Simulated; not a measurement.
**CH₃OS (charge −1): single-point calculation**

- system: CH₃OS, charge −1
- method: RHF-CCSD(T), frozen core/def2-TZVPPD

The geometry comes from this level: PBE0-D4/def2-TZVPD.

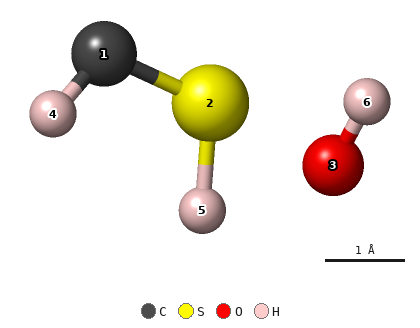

The structure (ball-and-stick view, seen at a tilt; atoms are numbered from 1 in the order of the input). Bond lengths as drawn: C–H 1.10 Å, C–S 1.61 Å, H–O 0.96 Å and H–S 1.38 Å.

Input file:
```yaml
crystal:
  periodic: [false, false, false]
  atoms:
    - {symbol: C, position_ang: [-0.909129, 0.178251, -0.718998]}
    - {symbol: S, position_ang: [0.642730, -0.164417, -0.473769]}
    - {symbol: O, position_ang: [1.445046, -0.767750, 1.379776]}
    - {symbol: H, position_ang: [-1.551643, -0.715354, -0.662588]}
    - {symbol: H, position_ang: [0.886125, -1.512662, -0.615800]}
    - {symbol: H, position_ang: [1.495110, 0.079266, 1.834475]}
basis:
  gaussian: {orbitals: "def2-TZVPPD.json"}
total_charge: -1
correlation: {method: ccsd_t}
```

Machine: 2 threads of Arm Neoverse V2, 23 GiB of memory available, shared host.

Launch command:
```bash
dft run in.yaml --threads 2 --pin off --events-out ev --progress --plain --max-ram 4352MiB
```

Log:
```
Functional definition: HF
  name "HF"
  cite "Fock, Z. Phys. 61, 126 (1930) doi:10.1007/BF01340294"
  parent pbe
  exchange = exact_x
  correlation = 0
1041 factors; integrals over basis functions are off by at most 1.0e-3 eV
mean field evaluation 1: about -13926.8706 eV, gradient 3.0e1 eV
mean field evaluation 2: about -13927.0338 eV, gradient 3.1e1 eV
mean field evaluation 4: about -13929.6546 eV, gradient 3.6e0 eV
mean field evaluation 8: about -13929.7304 eV, gradient 6.8e-1 eV
mean field evaluation 16: about -13929.7339 eV, gradient 3.3e-6 eV
mean field -13929.73387496 eV, -511.9082779919 hartree, gradient 3.3e-6 eV, S^2 0.000000; 0 other end points of the search recorded, 0 dependent functions left out; unrestricted orbitals would lower it
7 core orbitals not correlated: weight in the atoms' cores, before any rotation towards them, 1.000 or more for the frozen orbitals, at most 0.000 for the correlated occupied ones
reference -13929.73387496 eV, -511.9082779919 hartree; 10, 10 occupied and 162, 162 virtual orbitals, 1041 factors
second order -17.46514019 eV of doubles, -0.00000000 eV of singles
cycle   1  -17.13292644 eV  change    3.3e-1 eV  update   1.5e-1
cycle   2  -17.66510296 eV  change   -5.3e-1 eV  update   6.9e-2
cycle   3  -17.86541857 eV  change   -2.0e-1 eV  update   3.5e-2
cycle   4  -17.87676584 eV  change   -1.1e-2 eV  update   1.4e-2
cycle   5  -17.86436684 eV  change    1.2e-2 eV  update   7.2e-3
cycle   6  -17.86621880 eV  change   -1.9e-3 eV  update   3.4e-3
cycle   7  -17.86690991 eV  change   -6.9e-4 eV  update   1.5e-3
cycle   8  -17.86637184 eV  change    5.4e-4 eV  update   6.5e-4
cycle   9  -17.86647523 eV  change   -1.0e-4 eV  update   2.7e-4
cycle  10  -17.86681242 eV  change   -3.4e-4 eV  update   1.3e-4
cycle  11  -17.86663676 eV  change    1.8e-4 eV  update   6.9e-5
cycle  12  -17.86661263 eV  change    2.4e-5 eV  update   3.5e-5
cycle  13  -17.86662967 eV  change   -1.7e-5 eV  update   1.8e-5
cycle  14  -17.86662294 eV  change    6.7e-6 eV  update   9.4e-6
```

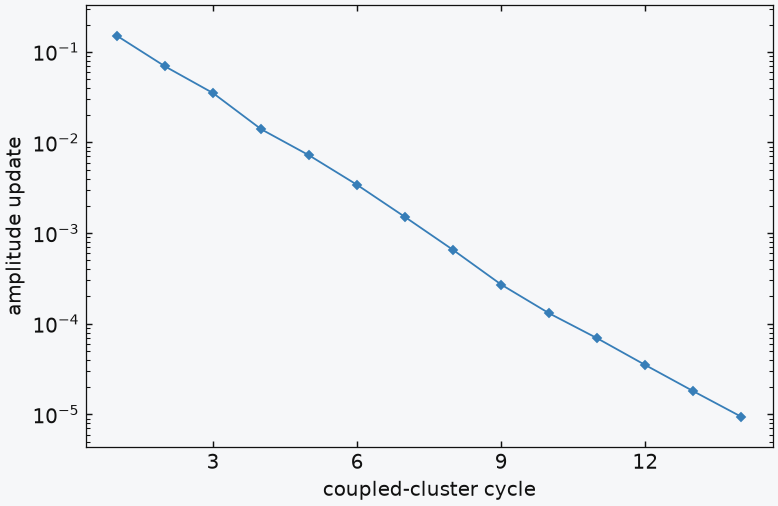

Convergence of the coupled-cluster equations: amplitude update against the coupled-cluster cycle. The residual falls at every step.

```
perturbative correction -0.97536393 eV, -0.0358439634 hartree
Total energy: -13948.57586183 eV, -512.6007082378 hartree
```

Results in brief:

```json
{"quantity": "outcome", "value": "converged"}
{"quantity": "total energy", "value": "−13948.5759 eV"}
{"quantity": "mean-field energy", "value": "−13929.7339 eV"}
{"quantity": "CCSD correlation", "value": "−17.8666 eV"}
{"quantity": "(T) correction", "value": "−0.9754 eV"}
{"quantity": "T1 diagnostic", "value": "0.025"}
{"quantity": "SCF solution under orbital rotations", "value": "stable within restricted orbitals"}
{"quantity": "wall time", "value": "28 s (CPU time 54 s)"}
{"quantity": "peak memory", "value": "1.7 GiB"}
```
